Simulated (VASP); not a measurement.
# MnF₂: density of states

MnF₂ (space group P4₂/mnm, No. 136); a = 4.802 Å and c = 3.256 Å. An LDA+U calculation with U = 5 eV on Mn d in VASP (7 × 7 × 10 k-points). The cell was relaxed with LDA+U. Zero is the top of the valence band.

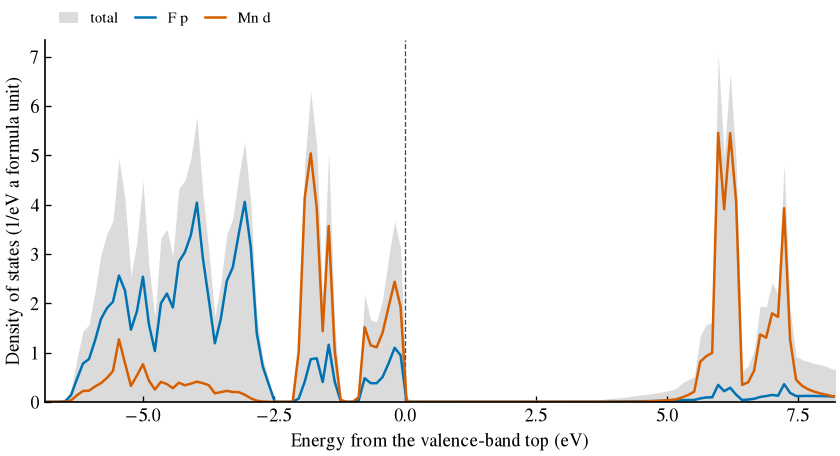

A gap of 3.46 eV parts the filled from the empty states on this mesh. From about −0.9 eV up to zero the filled states follow one another without a break and hold 2 electrons a formula unit; taken together they are mostly Mn d (about 65 %), then F p (25 %). Below them, between −2.0 and −1.2 eV, lie states for 3 electrons: mostly Mn d (about 75 %), then F p (15 %). The next group, from −6.4 to −2.6 eV, holds 12 electrons: mostly F p (about 65 %). The run's other 10 electrons a formula unit lie deeper. Gaps from LDA+U hang on the choice of U and are often still too small. The moments, up to 4.7 μB an atom, cancel, and both spins have the same total. The cell that ran holds 6 atoms. Just above the gap the states are so sparse that the curve seems empty up to about 3.8 eV. The curves by orbital and the shares of the total count only what lies inside spheres round the atoms; the rest lies between them.

Measured cost: 31 s on 8 MPI ranks of Intel Xeon 6975P-C (Granite Rapids), shared host (VASP, SCF and DOS, LDA+U, spin-polarised, MnF2, 6 atoms, k-mesh 7×7×10, cutoff 520 eV).
